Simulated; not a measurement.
**Single-point calculation, with input and output: MoTe2**

The run: single-point calculation of MoTe2 (6 atoms in the cell). Method and program: DFT, PBE, dispersion d3bj, plane waves, PAW, no spin polarisation.

The structure derives from a Materials Project entry. Figures and captions count atoms from 1; the log counts them from 0 in places.

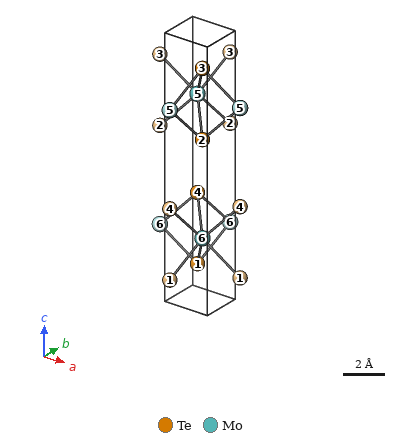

Fig. 1: The input geometry (ball-and-stick view of the cell of the calculation, seen slightly off an axis; neighbours outside the cell are drawn fainter; atoms are numbered from 1 in the order of the input). An atom can appear more than once, as a periodic image. Near neighbours in the periodic cell (some may lie outside the picture): Te has 3 Mo at 2.72 Å; Mo has 6 Te at 2.72 Å.

### The input
```yaml
crystal:
  lattice:
    - [3.4969713992, 0.0, 0.0]
    - [-1.7484856996, 3.028466068, 0.0]
    - [0.0, 0.0, 13.7021675325]
  atoms:
    - { symbol: Te, position: [0.3333333333, 0.6666666667, 0.1173720661] }
    - { symbol: Te, position: [0.6666666667, 0.3333333333, 0.6174164537] }
    - { symbol: Te, position: [0.6666666667, 0.3333333333, 0.8826279339] }
    - { symbol: Te, position: [0.3333333333, 0.6666666667, 0.3825835463] }
    - { symbol: Mo, position: [0.3333333333, 0.6666666667, 0.7500222449] }
    - { symbol: Mo, position: [0.6666666667, 0.3333333333, 0.2499777551] }
basis:
  ecutwfc: 420
kpoints:
  mp_grid: { grid: [12, 12, 2] }
hamiltonian:
  xc: pbe
  dispersion: d3bj
scf:
  occupations: { method: gaussian, width: 0.02 }
  lower_state_search: standard
output:
  forces: true
  eigenvalues: true
  stress: true
```

Launch command:
```bash
dft run input.yaml --threads 4 --pin off --max-ram 10240MiB --backend cpu --events-out ev --progress --plain --runs-dir out
```

### Output
```
Engine: dft, x86_64-unknown-linux-gnu
Pseudopotentials: kind: paw
Pseudopotential: Te, paw, valence charge 16, recommended cutoff 420 eV (normal), Te.paw
Pseudopotential: Mo, paw, valence charge 14, recommended cutoff 420 eV (normal), Mo.paw
Functional definition: PBE
  parameter kappa = 0.804
  parameter beta = 0.06672455060314922
  exchange = pbe_x(kappa = kappa, mu = beta*pi^2/3)
  correlation = pbe_c(beta = beta)
Crystal: 6 atoms, lattice volume = 145.112 Å³
Basis set: ecut = 420 eV, 2835 PW (Γ), exchange–correlation on 48×48×192 points (8 copies of the dense FFT grid, shifted against one another)
Bands: 56, of which v1, the nominal top of the filled ones, is band 46 counted from 1 (45 counted from 0)
Symmetry: 12 space group operations
Space group: P-3m1 (ITA 164), of the structure as read, at distance tolerance 5.3e-5 Å
k-points: 38 of 288
Non-local potential: Te, projectors of the file, l = 0: 2, l = 1: 2, l = 2: 2, l = 3: 2
Non-local potential: Mo, projectors of the file, l = 0: 3, l = 1: 2, l = 2: 2, l = 3: 1
PAW form: soft (Blöchl's): semilocal exchange-correlation on the pseudo side does not see the compensation charge
PAW one-centre angular grid: Te, 590 points (default); XC on 64 Gauss nodes
PAW one-centre angular grid: Mo, 590 points (default); XC on 64 Gauss nodes
Initial density: superposition of atomic densities (neutral atoms: chi_scale 0, normalization atom), corrected by the library's trained network
Initial wavefunctions: pseudopotential atomic-orbital guess
Functional: x = pbe(κ = 0.804, μ = 0.2195149727645171), c = pbe(β = 0.06672455060314922)
SCF iter   1: F=—  HF=-37836.626374 eV  |F-HF|=—  |Δ(HF+E_count)|=         —  Δρ=4.30e-3  dr2=1.15e-2  ethr=1.77e-3  ⟨swp⟩=7.6  Hψ=8281  notcnv=0
preconditioner: auto → Resta (q_TF=auto, 2.529 Å⁻¹)  ε∞=7.0  [insulator: Δε(μ)=0.659 eV  Ē_g=7.533 eV  σ=0.020 eV  W_gap=1.00  n_scr=52 (ndim 8)  ℏωp=18.5 eV  f_vac=0.012  D(μ)=0.00/eV (n_scr^D=0)  ε∞_Penn≈7.0]
SCF iter   2: F=—  HF=-37836.633973 eV  |F-HF|=—  |Δ(HF+E_count)|=   7.60e-3  Δρ=2.54e-3  dr2=3.71e-3  ethr=1.25e-5  ⟨swp⟩=2.0  Hψ=3449  notcnv=0  defer=96
SCF iter   3: F=—  HF=-37836.636994 eV  |F-HF|=—  |Δ(HF+E_count)|=   3.02e-3  Δρ=1.27e-3  dr2=1.43e-3  ethr=4.03e-6  ⟨swp⟩=2.0  Hψ=2743  notcnv=0  defer=58
automatic band count: iteration 3 solves 55 bands in place of 56: the levels show a gap, and the empty bands left out lie too high to hold charge; the band table lists the bands solved (type scf.n_extra_bands for more)
SCF iter   4: F=—  HF=-37836.637991 eV  |F-HF|=—  |Δ(HF+E_count)|=   9.97e-4  Δρ=1.09e-4  dr2=1.29e-5  ethr=1.55e-6  ⟨swp⟩=2.0  Hψ=2696  notcnv=0  defer=58
SCF iter   5: F=—  HF=-37836.638031 eV  |F-HF|=—  |Δ(HF+E_count)|=   4.01e-5  Δρ=4.17e-5  dr2=2.55e-6  ethr=1.41e-8  ⟨swp⟩=2.4  Hψ=3417  notcnv=0  defer=58
SCF iter   6: F=—  HF=-37836.638035 eV  |F-HF|=—  |Δ(HF+E_count)|=   4.42e-6  Δρ=1.02e-5  dr2=1.89e-7  ethr=2.77e-9  ⟨swp⟩=2.0  Hψ=2709  notcnv=0  defer=58
SCF iter   7: F=-37836.638036 eV  HF=-37836.638036 eV  |F-HF|=9.28e-9  |Δ(HF+E_count)|=   1.97e-7  Δρ=3.33e-6  dr2=2.40e-8  ethr=1.09e-10  ⟨swp⟩=9.8  Hψ=7756  notcnv=0
SCF 1 converged in 7 iterations: F = -37836.638036 eV  dr2 = 2.40e-8
  greatest PAW one-centre occupation: 0.998 electrons in one spin orbital (limit 2), on the Mo atom at site 5 (counted from 0), in its partial waves of l = 0
```

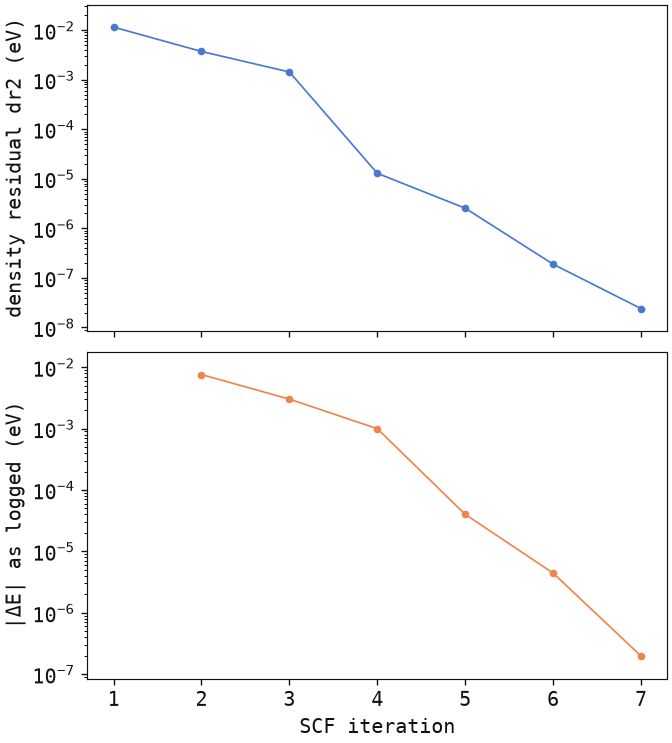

Fig. 2: Convergence of the self-consistent field: density residual dr2 and size of the energy change against the SCF iteration. The residual falls at every step.

```
SCF converged after 7 iterations
Free energy (F): -37836.638036 eV
Harris-Foulkes:  -37836.638036 eV  (|F-HF|=9.28e-9)
Internal energy: -37836.638036 eV  (E = F + TS)
E sigma→0 (E₀):  -37836.638036 eV
Fermi energy:    13.412213 eV
--- Per-component energies (eV) ---
  E_band       = -1093.958632
  E_kinetic    = 1610.817566
  E_local      = -6945.508244  (includes V_loc(G=0)·N_el)
  E_nonlocal   = -952.612502
  E_hartree    = 3940.966516
  E_xc         = -866.717111
  E_vxc        = -878.251830  (∫ρ·V_xc dr)
  E_paw        = -25053.936465  (= ΣΔE_a)
  E_vpaw       = -1810.341286  (= ΣTr[D̂ρ^β])
  E_aug_tail   = -0.000579  (compensation charges beyond the density's cutoff)
  E_ewald      = -9566.323817
  E_disp       = -3.323399  (pairwise vdW)
  E_smearing   = -0.000000  (= −TS)
  E_closure    = 0.000000  (closes the sum)
  Σ components = -37836.638036   (vs F -37836.638036, Δ=0.00e0)
--- Forces (eV/Å), atoms counted from 1 ---
  atom   1  Te     0.00000000     0.00000000    -0.00073939
  atom   2  Te    -0.00000000    -0.00000000    -0.00135783
  atom   3  Te     0.00000000    -0.00000000     0.00073939
  atom   4  Te     0.00000000     0.00000000     0.00135783
  atom   5  Mo     0.00000000     0.00000000    -0.00020436
  atom   6  Mo     0.00000000    -0.00000000     0.00020436
  max |Σ_I F_I| component: 1.16e-18 eV/Å
--- Stress (GPa, compression-positive) ---
       -0.015603      -0.000000      -0.000000
        0.000000      -0.015603      -0.000000
       -0.000000      -0.000000      -0.009611
  P = ⅓ Tr σ = -0.0136 GPa (-0.136 kbar)
--- Band table (eV; the first three rows and the last of 38) ---
  k-point 0: bands = ["-47.7616", "-47.7616", "-23.6910", "-23.6910", "-23.6904", "-23.6904", "-23.6801", "-23.6801", "-23.6797", "-23.6797", "-23.6277", "-23.6277", "-23.6249", "-23.6249", "-23.6174", "-23.6174", "-23.6148", "-23.6148", "-23.6080", "-23.6061", "-23.5997", "-23.5978", "-21.9349", "-21.9348", "-21.7717", "-21.7717", "-21.7717", "-21.7717", "-0.1310", "0.3126", "0.6651", "1.3403", "6.9719", "8.5346", "9.7072", "11.2640", "11.2640", "11.2855", "11.2855", "11.9041", "12.0332", "12.0332", "12.0818", "12.0818", "12.9053", "13.0862", "15.9576", "15.9576", "16.1400", "16.1400", "16.1494", "16.1494", "16.4918", "16.4918", "18.9239"]
  k-point 1: bands = ["-47.7616", "-47.7616", "-23.6907", "-23.6907", "-23.6907", "-23.6907", "-23.6799", "-23.6799", "-23.6799", "-23.6799", "-23.6265", "-23.6265", "-23.6265", "-23.6265", "-23.6159", "-23.6159", "-23.6159", "-23.6159", "-23.6072", "-23.6071", "-23.5986", "-23.5986", "-21.9349", "-21.9349", "-21.7717", "-21.7717", "-21.7717", "-21.7717", "0.0199", "0.0205", "1.0676", "1.0682", "7.5453", "7.5463", "10.9479", "10.9486", "11.2744", "11.2744", "11.2745", "11.2745", "12.0577", "12.0577", "12.0578", "12.0578", "13.0384", "13.0396", "15.9972", "15.9972", "15.9976", "15.9976", "16.3710", "16.3710", "16.3713", "16.3713", "19.2203"]
  k-point 2: bands = ["-47.7609", "-47.7609", "-23.6904", "-23.6898", "-23.6894", "-23.6887", "-23.6813", "-23.6808", "-23.6786", "-23.6782", "-23.6283", "-23.6280", "-23.6255", "-23.6254", "-23.6193", "-23.6176", "-23.6168", "-23.6149", "-23.6072", "-23.6055", "-23.5988", "-23.5970", "-21.9300", "-21.9300", "-21.7817", "-21.7817", "-21.7736", "-21.7736", "-0.0302", "0.4117", "0.7419", "1.4053", "7.0843", "8.6407", "9.6657", "11.0355", "11.0716", "11.3417", "11.3720", "11.6776", "11.8958", "11.9372", "11.9546", "12.0494", "12.9721", "13.0526", "15.5954", "15.7102", "15.7494", "15.9054", "15.9155", "15.9894", "16.2627", "16.3042", "19.3749"]
  k-point 37: bands = ["-47.7503", "-47.7503", "-23.6954", "-23.6954", "-23.6727", "-23.6727", "-23.6672", "-23.6672", "-23.6666", "-23.6666", "-23.6459", "-23.6459", "-23.6347", "-23.6347", "-23.6222", "-23.6222", "-23.6221", "-23.6221", "-23.5990", "-23.5990", "-23.5851", "-23.5851", "-21.8914", "-21.8914", "-21.8551", "-21.8551", "-21.8493", "-21.8493", "2.5313", "2.5313", "2.7007", "2.7007", "8.1822", "8.1826", "8.3098", "8.3098", "8.9811", "8.9814", "9.2511", "9.2511", "10.3721", "10.3721", "10.9831", "10.9831", "12.8153", "12.8156", "14.0921", "14.0921", "14.5972", "14.5979", "15.4446", "15.4446", "16.6570", "16.6570", "18.0750"]
```

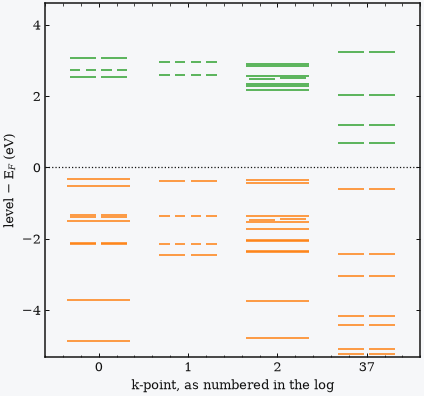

Fig. 3: Kohn–Sham levels near the Fermi level (dotted) at the few k-points that the log prints; levels within 0.02 eV of each other stand side by side. Among these points the highest filled and lowest empty levels are 1.01 eV apart; the gap on the full mesh, 0.65 eV, has an edge at a point that isn't printed.

### Summary

- outcome: converged
- space group (tolerance 0.01 Å): P6₃/mmc (194)
- electrons treated: 92
- free energy: −37836.6380 eV
- Fermi energy: 13.412 eV
- gap on the k-point mesh: 0.65 eV
- pressure: −0.01 GPa
- largest force (length of the vector): 0.001 eV/Å
- hardware: 4 threads of Intel Xeon (Granite Rapids), 32 GiB of memory available, shared host
- wall time: 2.3 s (CPU time 8.5 s)
- peak memory: 0.66 GiB

Settings chosen away from the usual ones: scf.lower_state_search set to standard.
